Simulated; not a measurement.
# CH₂Al (quartet): PBE, r2SCAN, PBE0, B3LYP, wB97M-V over vertical spin and charge gaps, cc-pVDZ

Aim: run CH₂Al (quartet) with these functionals over vertical spin and charge gaps, and hold them against the top wave-function level at the same points.

The runs use an electronic-structure code, Gaussian basis; cc-pVDZ, all electrons in the functionals.

To be run: PBE, r2SCAN, PBE0, B3LYP, wB97M-V, at charge 0, quartet; charge 0, doublet; charge 0, sextet; charge 1, triplet; charge 1, quintet.

8 further runs of the same task are left out: 3 for a known fault of the program, 5 set aside as unsound or not needed.

### Step 1. What is computed

The geometry is a PBE0/def2-TZVP stationary point (not a proven minimum).

4 atoms, charge 0, spin multiplicity 4.

Atoms are counted from 1 here; the program's logs count them from 0.

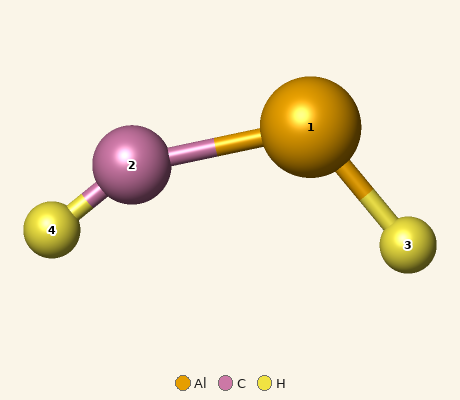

The geometry (aluminium amber, carbon pink, hydrogen yellow); atoms are numbered from 1 in the order of the file.

No dispersion term is added; wB97M-V holds VV10 nonlocal correlation. B3LYP takes the VWN-RPA correlation.

The geometry shown and the zero of energy belong to the point charge 0, quartet. The yardstick, RCCSDTQ, and other wave-function levels (R restricted, U unrestricted, valence and pair active spaces) come from earlier runs.

### Step 2. PBE, charge 0, quartet

The input, in.yaml:

```yaml
crystal:
  periodic: [false, false, false]
  atoms:
    - {symbol: Al, position_ang: [0.000000, -0.074388, 0.613390]}
    - {symbol: C, position_ang: [0.000000, 0.010117, -1.308029]}
    - {symbol: H, position_ang: [0.000000, 1.321704, 1.420502]}
    - {symbol: H, position_ang: [0.000000, 0.549036, -2.253748]}
basis:
  gaussian: {orbitals: cc-pVDZ}
magnetization: {spin_polarized: true, initial_magnetization: 3}
hamiltonian: {xc: {name: PBE}}
output: {orbitals: {seedname: orbitals}}
```

Command:

```sh
> dft run in.yaml --threads 1 --pin off --events-out ev --progress --plain --max-ram 4096MiB --backend cpu
```

The program printed (excerpt; [...] marks lines left out):

```text
Functional definition: PBE
  name "PBE"
  cite "Perdew, Burke & Ernzerhof, Phys. Rev. Lett. 77, 3865 (1996) doi:10.1103/PhysRevLett.77.3865"
  parent pbe
[...]
549 factors; their error is unknown
[...]
mean field -7656.09953846 eV, -281.3564685478 hartree, gradient 7.4e-6 eV, S^2 3.755726; 0 other end points of the search recorded, 0 dependent functions left out
reference -7656.09957371 eV, -281.3564698433 hartree; 12, 9 occupied and 30, 33 virtual orbitals, 549 factors
Total energy: -7656.09957371 eV, -281.3564698433 hartree
```

Run time: 0.6 s. Hardware: 1 thread of AMD EPYC 7R13, shared host.

From the report: ⟨S²⟩ of the determinant 3.756 (pure quartet: 3.75).

### Step 3. PBE, charge 0, doublet

Edit in.yaml of step 2 so:

```diff
@@ -9,3 +9,3 @@
   gaussian: {orbitals: cc-pVDZ}
-magnetization: {spin_polarized: true, initial_magnetization: 3}
+magnetization: {spin_polarized: true, initial_magnetization: 1}
 hamiltonian: {xc: {name: PBE}}
```

Same command.

The program printed (excerpt; [...] marks lines left out):

```text
Functional definition: PBE
  name "PBE"
  cite "Perdew, Burke & Ernzerhof, Phys. Rev. Lett. 77, 3865 (1996) doi:10.1103/PhysRevLett.77.3865"
  parent pbe
[...]
549 factors; their error is unknown
[...]
mean field -7656.17597718 eV, -281.3592776191 hartree, gradient 9.2e-6 eV, S^2 1.559400; 12 other end points of the search recorded, 0 dependent functions left out
reference -7656.17601107 eV, -281.3592788643 hartree; 11, 10 occupied and 31, 32 virtual orbitals, 549 factors
Total energy: -7656.17601107 eV, -281.3592788643 hartree
```

Wall time 4.8 s (1 thread of AMD EPYC 7R13, shared host).

From the report: ⟨S²⟩ of the determinant 1.559 (pure doublet: 0.75). The determinant is far from a pure spin state, so its energy mixes those of several spin states (harmless only where they are near-degenerate, as at dissociation).

From charge 0, quartet: -0.076 eV.

### Step 4. PBE, charge 0, sextet

Edit in.yaml of step 3 so:

```diff
@@ -9,3 +9,3 @@
   gaussian: {orbitals: cc-pVDZ}
-magnetization: {spin_polarized: true, initial_magnetization: 1}
+magnetization: {spin_polarized: true, initial_magnetization: 5}
 hamiltonian: {xc: {name: PBE}}
```

Launched as before.

The program printed (excerpt; [...] marks lines left out):

```text
Functional definition: PBE
  name "PBE"
  cite "Perdew, Burke & Ernzerhof, Phys. Rev. Lett. 77, 3865 (1996) doi:10.1103/PhysRevLett.77.3865"
  parent pbe
[...]
549 factors; their error is unknown
[...]
mean field -7650.63878922 eV, -281.1557897146 hartree, gradient 2.1e-5 eV, S^2 8.756488; 0 other end points of the search recorded, 0 dependent functions left out
reference -7650.63882803 eV, -281.1557911407 hartree; 13, 8 occupied and 29, 34 virtual orbitals, 549 factors
Total energy: -7650.63882803 eV, -281.1557911407 hartree
```

Run time: 0.64 s. Hardware: 1 thread of AMD EPYC 7R13, shared host.

From the report: ⟨S²⟩ of the determinant 8.756 (pure sextet: 8.75).

From charge 0, quartet: +5.461 eV.

### Step 5. PBE, charge 1, triplet

Edit in.yaml of step 4 so:

```diff
@@ -9,3 +9,4 @@
   gaussian: {orbitals: cc-pVDZ}
-magnetization: {spin_polarized: true, initial_magnetization: 5}
+total_charge: 1
+magnetization: {spin_polarized: true, initial_magnetization: 2}
 hamiltonian: {xc: {name: PBE}}
```

Same command.

The program printed (excerpt; [...] marks lines left out):

```text
Functional definition: PBE
  name "PBE"
  cite "Perdew, Burke & Ernzerhof, Phys. Rev. Lett. 77, 3865 (1996) doi:10.1103/PhysRevLett.77.3865"
  parent pbe
[...]
549 factors; their error is unknown
[...]
mean field -7648.40176268 eV, -281.0735805057 hartree, gradient 1.7e-5 eV, S^2 2.016793; 4 other end points of the search recorded, 0 dependent functions left out
reference -7648.40179960 eV, -281.0735818623 hartree; 11, 9 occupied and 31, 33 virtual orbitals, 549 factors
Total energy: -7648.40179960 eV, -281.0735818623 hartree
```

It took 2 s on 1 thread of AMD EPYC 7R13, shared host.

From the report: ⟨S²⟩ of the determinant 2.017 (pure triplet: 2.00).

From charge 0, quartet: +7.698 eV.

### Step 6. PBE, charge 1, quintet

Edit in.yaml of step 5 so:

```diff
@@ -10,3 +10,3 @@
 total_charge: 1
-magnetization: {spin_polarized: true, initial_magnetization: 2}
+magnetization: {spin_polarized: true, initial_magnetization: 4}
 hamiltonian: {xc: {name: PBE}}
```

Same command.

The program printed (excerpt; [...] marks lines left out):

```text
Functional definition: PBE
  name "PBE"
  cite "Perdew, Burke & Ernzerhof, Phys. Rev. Lett. 77, 3865 (1996) doi:10.1103/PhysRevLett.77.3865"
  parent pbe
[...]
549 factors; their error is unknown
[...]
mean field -7645.04717099 eV, -280.9503015346 hartree, gradient 3.4e-5 eV, S^2 6.007540; 0 other end points of the search recorded, 0 dependent functions left out
reference -7645.04720784 eV, -280.9503028888 hartree; 12, 8 occupied and 30, 34 virtual orbitals, 549 factors
Total energy: -7645.04720784 eV, -280.9503028888 hartree
```

It took 0.63 s on 1 thread of AMD EPYC 7R13, shared host.

From the report: ⟨S²⟩ of the determinant 6.008 (pure quintet: 6.00).

From charge 0, quartet: +11.052 eV.

### Step 7. r2SCAN, charge 0, quartet

Edit in.yaml of step 6 so:

```diff
@@ -9,5 +9,4 @@
   gaussian: {orbitals: cc-pVDZ}
-total_charge: 1
-magnetization: {spin_polarized: true, initial_magnetization: 4}
-hamiltonian: {xc: {name: PBE}}
-output: {orbitals: {seedname: orbitals}}
+magnetization: {spin_polarized: true, initial_magnetization: 3}
+hamiltonian: {xc: {name: r2SCAN}}
+output: {forces: true}
```

The command is unchanged.

The program printed:

```text
Functional definition: r2SCAN
  name "r2SCAN"
  cite "Furness, Kaplan, Ning, Perdew & Sun, J. Phys. Chem. Lett. 11, 8208 (2020) doi:10.1021/acs.jpclett.0c02405"
  cite "Furness, Kaplan, Ning, Perdew & Sun, J. Phys. Chem. Lett. 11, 9248 (2020) doi:10.1021/acs.jpclett.0c03077"
  parent r2scan
  parameter k0 = 0.174
  parameter k1 = 0.065
  parameter a1 = 4.9479
  exchange = r2scan_x(k0 = k0, k1 = k1, a1 = a1)
  correlation = r2scan_c
549 factors; their error is unknown
mean field evaluation 1: about -7657.9089 eV, gradient 1.9e1 eV
mean field evaluation 2: about -7654.4537 eV, gradient 2.7e1 eV
mean field evaluation 4: about -7660.2258 eV, gradient 8.8e-1 eV
mean field evaluation 8: about -7660.2103 eV, gradient 8.2e-2 eV
mean field evaluation 16: about -7660.2104 eV, gradient 2.3e-5 eV
mean field -7660.21036249 eV, -281.5075385446 hartree, gradient 2.3e-5 eV, S^2 3.762244; 0 other end points of the search recorded, 0 dependent functions left out
the calculation of the forces begins
reference -7660.21037599 eV, -281.5075390406 hartree; 12, 9 occupied and 30, 33 virtual orbitals, 549 factors
Total energy: -7660.21037599 eV, -281.5075390406 hartree
Atom 0 at     0.000000    -0.074388     0.613390 Å, force    -0.000000    -0.126101     0.308624 eV/Å
Atom 1 at     0.000000     0.010117    -1.308029 Å, force     0.000000    -0.224473    -0.014760 eV/Å
Atom 2 at     0.000000     1.321704     1.420502 Å, force     0.000000     0.118476     0.059428 eV/Å
Atom 3 at     0.000000     0.549036    -2.253748 Å, force    -0.000000     0.232099    -0.353292 eV/Å
Dipole moment:    -0.000000    -0.020258    -0.090160 e Å
```

Wall time 1.8 s (1 thread of AMD EPYC 7R13, shared host).

From the report: ⟨S²⟩ of the determinant 3.762 (pure quartet: 3.75).

### Step 8. r2SCAN, charge 0, doublet

Edit in.yaml of step 7 so:

```diff
@@ -9,3 +9,3 @@
   gaussian: {orbitals: cc-pVDZ}
-magnetization: {spin_polarized: true, initial_magnetization: 3}
+magnetization: {spin_polarized: true, initial_magnetization: 1}
 hamiltonian: {xc: {name: r2SCAN}}
```

Launched as before.

The program printed:

```text
Functional definition: r2SCAN
  name "r2SCAN"
  cite "Furness, Kaplan, Ning, Perdew & Sun, J. Phys. Chem. Lett. 11, 8208 (2020) doi:10.1021/acs.jpclett.0c02405"
  cite "Furness, Kaplan, Ning, Perdew & Sun, J. Phys. Chem. Lett. 11, 9248 (2020) doi:10.1021/acs.jpclett.0c03077"
  parent r2scan
  parameter k0 = 0.174
  parameter k1 = 0.065
  parameter a1 = 4.9479
  exchange = r2scan_x(k0 = k0, k1 = k1, a1 = a1)
  correlation = r2scan_c
549 factors; their error is unknown
mean field evaluation 1: about -7649.5412 eV, gradient 3.6e1 eV
mean field evaluation 2: about -7584.1215 eV, gradient 7.3e1 eV
mean field evaluation 4: about -7651.5062 eV, gradient 2.1e1 eV
mean field evaluation 8: about -7659.3096 eV, gradient 6.2e-1 eV
mean field evaluation 16: about -7659.7846 eV, gradient 1.1e0 eV
mean field evaluation 32: about -7659.9686 eV, gradient 1.7e-5 eV
mean field evaluation 64: about -7660.2423 eV, gradient 3.6e-6 eV
mean field evaluation 96: about -7659.2944 eV, gradient 1.2e-3 eV
mean field evaluation 128: about -7659.4826 eV, gradient 1.7e0 eV
mean field -7660.24234432 eV, -281.5087138552 hartree, gradient 3.6e-6 eV, S^2 1.635309; 12 other end points of the search recorded, 0 dependent functions left out
the calculation of the forces begins
reference -7660.24235774 eV, -281.5087143482 hartree; 11, 10 occupied and 31, 32 virtual orbitals, 549 factors
Total energy: -7660.24235774 eV, -281.5087143482 hartree
Atom 0 at     0.000000    -0.074388     0.613390 Å, force     0.000000    -0.021045    -0.503081 eV/Å
Atom 1 at     0.000000     0.010117    -1.308029 Å, force     0.000000     0.397986     1.044169 eV/Å
Atom 2 at     0.000000     1.321704     1.420502 Å, force    -0.000000    -0.159443    -0.026789 eV/Å
Atom 3 at     0.000000     0.549036    -2.253748 Å, force    -0.000000    -0.217498    -0.514299 eV/Å
Dipole moment:    -0.000000    -0.001096    -0.009133 e Å
```

Wall time 14 s (1 thread of AMD EPYC 7R13, shared host).

From the report: ⟨S²⟩ of the determinant 1.635 (pure doublet: 0.75). The determinant is far from a pure spin state, so its energy mixes those of several spin states (harmless only where they are near-degenerate, as at dissociation).

From charge 0, quartet: -0.032 eV.

### Step 9. r2SCAN, charge 0, sextet

Edit in.yaml of step 8 so:

```diff
@@ -9,3 +9,3 @@
   gaussian: {orbitals: cc-pVDZ}
-magnetization: {spin_polarized: true, initial_magnetization: 1}
+magnetization: {spin_polarized: true, initial_magnetization: 5}
 hamiltonian: {xc: {name: r2SCAN}}
```

Launched as before.

The program printed:

```text
Functional definition: r2SCAN
  name "r2SCAN"
  cite "Furness, Kaplan, Ning, Perdew & Sun, J. Phys. Chem. Lett. 11, 8208 (2020) doi:10.1021/acs.jpclett.0c02405"
  cite "Furness, Kaplan, Ning, Perdew & Sun, J. Phys. Chem. Lett. 11, 9248 (2020) doi:10.1021/acs.jpclett.0c03077"
  parent r2scan
  parameter k0 = 0.174
  parameter k1 = 0.065
  parameter a1 = 4.9479
  exchange = r2scan_x(k0 = k0, k1 = k1, a1 = a1)
  correlation = r2scan_c
549 factors; their error is unknown
mean field evaluation 1: about -7652.7678 eV, gradient 1.7e1 eV
mean field evaluation 2: about -7646.5877 eV, gradient 2.9e1 eV
mean field evaluation 4: about -7654.8071 eV, gradient 1.7e0 eV
mean field evaluation 8: about -7654.8465 eV, gradient 9.5e-2 eV
mean field evaluation 16: about -7654.8229 eV, gradient 6.9e-5 eV
mean field -7654.82293462 eV, -281.3095542218 hartree, gradient 6.9e-5 eV, S^2 8.764279; 0 other end points of the search recorded, 0 dependent functions left out
the calculation of the forces begins
reference -7654.82294827 eV, -281.3095547236 hartree; 13, 8 occupied and 29, 34 virtual orbitals, 549 factors
Total energy: -7654.82294827 eV, -281.3095547236 hartree
Atom 0 at     0.000000    -0.074388     0.613390 Å, force     0.000000    -2.962107     1.344641 eV/Å
Atom 1 at     0.000000     0.010117    -1.308029 Å, force    -0.000000     0.525005    -1.633546 eV/Å
Atom 2 at     0.000000     1.321704     1.420502 Å, force    -0.000000     2.328384     0.668772 eV/Å
Atom 3 at     0.000000     0.549036    -2.253748 Å, force     0.000000     0.108718    -0.379867 eV/Å
Dipole moment:    -0.000000     0.389499    -0.151720 e Å
```

It took 1.7 s on 1 thread of AMD EPYC 7R13, shared host.

From the report: ⟨S²⟩ of the determinant 8.764 (pure sextet: 8.75).

From charge 0, quartet: +5.387 eV.

### Step 10. r2SCAN, charge 1, triplet

Edit in.yaml of step 9 so:

```diff
@@ -9,3 +9,4 @@
   gaussian: {orbitals: cc-pVDZ}
-magnetization: {spin_polarized: true, initial_magnetization: 5}
+total_charge: 1
+magnetization: {spin_polarized: true, initial_magnetization: 2}
 hamiltonian: {xc: {name: r2SCAN}}
```

The command is unchanged.

The program printed:

```text
Functional definition: r2SCAN
  name "r2SCAN"
  cite "Furness, Kaplan, Ning, Perdew & Sun, J. Phys. Chem. Lett. 11, 8208 (2020) doi:10.1021/acs.jpclett.0c02405"
  cite "Furness, Kaplan, Ning, Perdew & Sun, J. Phys. Chem. Lett. 11, 9248 (2020) doi:10.1021/acs.jpclett.0c03077"
  parent r2scan
  parameter k0 = 0.174
  parameter k1 = 0.065
  parameter a1 = 4.9479
  exchange = r2scan_x(k0 = k0, k1 = k1, a1 = a1)
  correlation = r2scan_c
549 factors; their error is unknown
mean field evaluation 1: about -7637.5246 eV, gradient 4.5e1 eV
mean field evaluation 2: about -7577.3274 eV, gradient 7.2e1 eV
mean field evaluation 4: about -7652.1679 eV, gradient 4.1e0 eV
mean field evaluation 8: about -7652.3564 eV, gradient 1.2e-1 eV
mean field evaluation 16: about -7652.3332 eV, gradient 1.9e-3 eV
mean field evaluation 32: about -7652.3332 eV, gradient 9.6e-3 eV
mean field evaluation 64: about -7652.2208 eV, gradient 3.4e0 eV
mean field -7652.33324522 eV, -281.2180598242 hartree, gradient 1.1e-5 eV, S^2 2.034561; 4 other end points of the search recorded, 0 dependent functions left out
the calculation of the forces begins
reference -7652.33325911 eV, -281.2180603344 hartree; 11, 9 occupied and 31, 33 virtual orbitals, 549 factors
Total energy: -7652.33325911 eV, -281.2180603344 hartree
Atom 0 at     0.000000    -0.074388     0.613390 Å, force    -0.000000     1.316235    -1.629239 eV/Å
Atom 1 at     0.000000     0.010117    -1.308029 Å, force     0.000000    -0.321669     1.706686 eV/Å
Atom 2 at     0.000000     1.321704     1.420502 Å, force     0.000000    -0.822753     0.453851 eV/Å
Atom 3 at     0.000000     0.549036    -2.253748 Å, force    -0.000000    -0.171813    -0.531297 eV/Å
Dipole moment:    -0.000000    -0.266503     0.463412 e Å
```

Wall time 6 s (1 thread of AMD EPYC 7R13, shared host).

From the report: ⟨S²⟩ of the determinant 2.035 (pure triplet: 2.00).

From charge 0, quartet: +7.877 eV.

### Step 11. r2SCAN, charge 1, quintet

Edit in.yaml of step 10 so:

```diff
@@ -10,4 +10,3 @@
 total_charge: 1
-magnetization: {spin_polarized: true, initial_magnetization: 2}
+magnetization: {spin_polarized: true, initial_magnetization: 4}
 hamiltonian: {xc: {name: r2SCAN}}
-output: {forces: true}
```

Launched as before.

The program printed (excerpt; [...] marks lines left out):

```text
Functional definition: r2SCAN
  name "r2SCAN"
  cite "Furness, Kaplan, Ning, Perdew & Sun, J. Phys. Chem. Lett. 11, 8208 (2020) doi:10.1021/acs.jpclett.0c02405"
  cite "Furness, Kaplan, Ning, Perdew & Sun, J. Phys. Chem. Lett. 11, 9248 (2020) doi:10.1021/acs.jpclett.0c03077"
  parent r2scan
[...]
549 factors; their error is unknown
[...]
mean field -7649.13830542 eV, -281.1006479519 hartree, gradient 8.6e-5 eV, S^2 6.017352; 0 other end points of the search recorded, 0 dependent functions left out
reference -7649.13831857 eV, -281.1006484354 hartree; 12, 8 occupied and 30, 34 virtual orbitals, 549 factors
Total energy: -7649.13831857 eV, -281.1006484354 hartree
```

It took 1.6 s on 1 thread of AMD EPYC 7R13, shared host.

From the report: ⟨S²⟩ of the determinant 6.017 (pure quintet: 6.00).

From charge 0, quartet: +11.072 eV.

### Step 12. PBE0, charge 0, quartet

Edit in.yaml of step 11 so:

```diff
@@ -9,4 +9,4 @@
   gaussian: {orbitals: cc-pVDZ}
-total_charge: 1
-magnetization: {spin_polarized: true, initial_magnetization: 4}
-hamiltonian: {xc: {name: r2SCAN}}
+magnetization: {spin_polarized: true, initial_magnetization: 3}
+hamiltonian: {xc: {name: PBE0}}
+output: {forces: true, orbitals: {seedname: orbitals}}
```

Launched as before.

The program printed:

```text
Functional definition: PBE0
  name "PBE0"
  cite "Adamo & Barone, J. Chem. Phys. 110, 6158 (1999) doi:10.1063/1.478522"
  cite "Perdew, Burke & Ernzerhof, Phys. Rev. Lett. 77, 3865 (1996) doi:10.1103/PhysRevLett.77.3865"
  parent pbe
  parameter a = 0.25
  parameter kappa = 0.804
  parameter beta = 0.06672455060314922
  exchange = (1 - a)*pbe_x(kappa = kappa, mu = beta*pi^2/3) + a*exact_x
  correlation = pbe_c(beta = beta)
401 factors; integrals over basis functions are off by at most 1.0e-3 eV
mean field evaluation 1: about -7655.2360 eV, gradient 1.6e1 eV
mean field evaluation 2: about -7654.8946 eV, gradient 1.7e1 eV
mean field evaluation 4: about -7657.0009 eV, gradient 4.1e-1 eV
mean field evaluation 8: about -7657.0500 eV, gradient 3.3e-2 eV
mean field evaluation 16: about -7657.0500 eV, gradient 2.8e-5 eV
mean field -7657.04998547 eV, -281.3913968313 hartree, gradient 7.9e-6 eV, S^2 3.758258; 0 other end points of the search recorded, 0 dependent functions left out
the calculation of the forces begins
reference -7657.05001217 eV, -281.3913978124 hartree; 12, 9 occupied and 30, 33 virtual orbitals, 401 factors
Total energy: -7657.05001217 eV, -281.3913978124 hartree
Atom 0 at     0.000000    -0.074388     0.613390 Å, force    -0.000000    -0.130195     0.244718 eV/Å
Atom 1 at     0.000000     0.010117    -1.308029 Å, force     0.000000    -0.198478     0.021283 eV/Å
Atom 2 at     0.000000     1.321704     1.420502 Å, force     0.000000     0.122470     0.068630 eV/Å
Atom 3 at     0.000000     0.549036    -2.253748 Å, force    -0.000000     0.206203    -0.334630 eV/Å
Dipole moment:    -0.000000    -0.009598    -0.081692 e Å
```

Wall time 1 s (1 thread of AMD EPYC 7R13, shared host).

From the report: ⟨S²⟩ of the determinant 3.758 (pure quartet: 3.75).

### Step 13. PBE0, charge 0, doublet

Edit in.yaml of step 12 so:

```diff
@@ -9,3 +9,3 @@
   gaussian: {orbitals: cc-pVDZ}
-magnetization: {spin_polarized: true, initial_magnetization: 3}
+magnetization: {spin_polarized: true, initial_magnetization: 1}
 hamiltonian: {xc: {name: PBE0}}
```

Launched as before.

The program printed:

```text
Functional definition: PBE0
  name "PBE0"
  cite "Adamo & Barone, J. Chem. Phys. 110, 6158 (1999) doi:10.1063/1.478522"
  cite "Perdew, Burke & Ernzerhof, Phys. Rev. Lett. 77, 3865 (1996) doi:10.1103/PhysRevLett.77.3865"
  parent pbe
  parameter a = 0.25
  parameter kappa = 0.804
  parameter beta = 0.06672455060314922
  exchange = (1 - a)*pbe_x(kappa = kappa, mu = beta*pi^2/3) + a*exact_x
  correlation = pbe_c(beta = beta)
401 factors; integrals over basis functions are off by at most 1.0e-3 eV
mean field evaluation 1: about -7647.9598 eV, gradient 3.3e1 eV
mean field evaluation 2: about -7597.0547 eV, gradient 6.7e1 eV
mean field evaluation 4: about -7655.7705 eV, gradient 5.0e0 eV
mean field evaluation 8: about -7655.9961 eV, gradient 4.9e-1 eV
mean field evaluation 16: about -7656.0522 eV, gradient 9.8e-2 eV
mean field evaluation 32: about -7656.5305 eV, gradient 7.4e-1 eV
mean field evaluation 64: about -7656.0425 eV, gradient 1.7e-1 eV
mean field evaluation 96: about -7657.0657 eV, gradient 9.8e-2 eV
mean field evaluation 128: about -7656.5240 eV, gradient 3.5e-1 eV
mean field evaluation 160: about -7657.0680 eV, gradient 6.0e-6 eV
mean field -7657.06800980 eV, -281.3920592130 hartree, gradient 6.0e-6 eV, S^2 1.647528; 9 other end points of the search recorded, 0 dependent functions left out
the calculation of the forces begins
reference -7657.06803561 eV, -281.3920601617 hartree; 11, 10 occupied and 31, 32 virtual orbitals, 401 factors
Total energy: -7657.06803561 eV, -281.3920601617 hartree
Atom 0 at     0.000000    -0.074388     0.613390 Å, force    -0.000000    -0.074468    -0.464455 eV/Å
Atom 1 at     0.000000     0.010117    -1.308029 Å, force     0.000000     0.415026     0.984682 eV/Å
Atom 2 at     0.000000     1.321704     1.420502 Å, force     0.000000    -0.119404    -0.024103 eV/Å
Atom 3 at     0.000000     0.549036    -2.253748 Å, force    -0.000000    -0.221153    -0.496125 eV/Å
Dipole moment:    -0.000000     0.012913    -0.018749 e Å
```

Wall time 8 s (1 thread of AMD EPYC 7R13, shared host).

From the report: ⟨S²⟩ of the determinant 1.648 (pure doublet: 0.75). The determinant is far from a pure spin state, so its energy mixes those of several spin states (harmless only where they are near-degenerate, as at dissociation).

From charge 0, quartet: -0.018 eV.

(Part 1 of 3 ends here.)
